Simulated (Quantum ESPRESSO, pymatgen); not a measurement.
# The cell of CaF₂ by six functionals, against the measured one

Fluorite (CaF₂) in the cubic space group Fm3̄m, with a = 5.463 Å, as measured (doi:10.1107/S1600576714003379). The cell and the atoms were relaxed at zero pressure with six functionals in Quantum ESPRESSO.

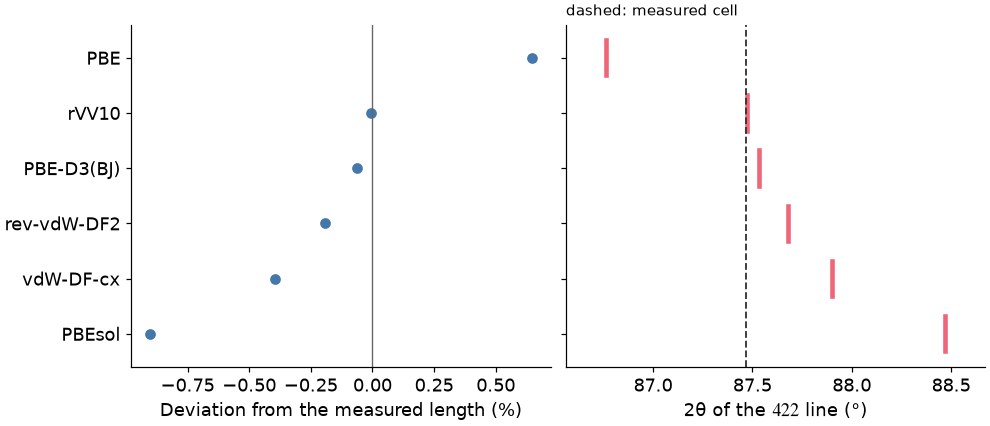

rVV10 comes closest to the measured volume (0.0 %); PBEsol gives the smallest cell (−2.7 %) and PBE the largest (+1.9 %). The dispersion correction in PBE-D3(BJ) makes the cell's volume 2.1 % smaller than with PBE alone. In a powder pattern that matters: with Cu Kα radiation (1.5418 Å) the (422) line stands at 87.47° for the measured cell and between 86.77° and 88.47° for the computed ones, a smaller cell giving the larger angle. The computed cells leave out thermal expansion and zero-point motion, which usually make a real cell slightly larger; it was measured at 298 K.

| functional | a (Å) | volume (%) |
| --- | --- | --- |
| measured | 5.463 |  |
| PBEsol | 5.414 | −2.7 |
| vdW-DF-cx | 5.442 | −1.2 |
| rev-vdW-DF2 | 5.453 | −0.6 |
| PBE-D3(BJ) | 5.460 | −0.2 |
| rVV10 | 5.463 | 0.0 |
| PBE | 5.498 | +1.9 |

Run times and hardware (CaF2), on shared hosts:

| program | run | level | atoms | k-mesh | cutoff | hardware | wall time |
| --- | --- | --- | --- | --- | --- | --- | --- |
| pymatgen | X-ray powder pattern | – | – | – | – | 3 threads of Intel Xeon at 2.80GHz (Skylake/Cascade Lake) | 3.7 s |
| Quantum ESPRESSO's pw.x | cell relaxation | PBE | 3 | 8×8×8 | 544.2 eV | 4 MPI ranks of Intel Xeon Platinum 8488C (Sapphire Rapids) | 12 s |
| Quantum ESPRESSO's pw.x | cell relaxation | PBEsol | 3 | 8×8×8 | 544.2 eV | 4 MPI ranks of Intel Xeon Platinum 8488C (Sapphire Rapids) | 10 s |
| Quantum ESPRESSO's pw.x | cell relaxation | PBE-D3(BJ) | 3 | 8×8×8 | 544.2 eV | 4 MPI ranks of Intel Xeon Platinum 8488C (Sapphire Rapids) | 11 s |
| Quantum ESPRESSO's pw.x | cell relaxation | vdW-DF-cx | 3 | 8×8×8 | 544.2 eV | 4 MPI ranks of Intel Xeon Platinum 8488C (Sapphire Rapids) | 33 s |
| Quantum ESPRESSO's pw.x | cell relaxation | rVV10 | 3 | 8×8×8 | 544.2 eV | 4 MPI ranks of Intel Xeon Platinum 8488C (Sapphire Rapids) | 12 s |
| Quantum ESPRESSO's pw.x | cell relaxation | rev-vdW-DF2 | 3 | 8×8×8 | 544.2 eV | 4 MPI ranks of Intel Xeon Platinum 8488C (Sapphire Rapids) | 33 s |

[This study's Quantum ESPRESSO runs used version 7.5.]
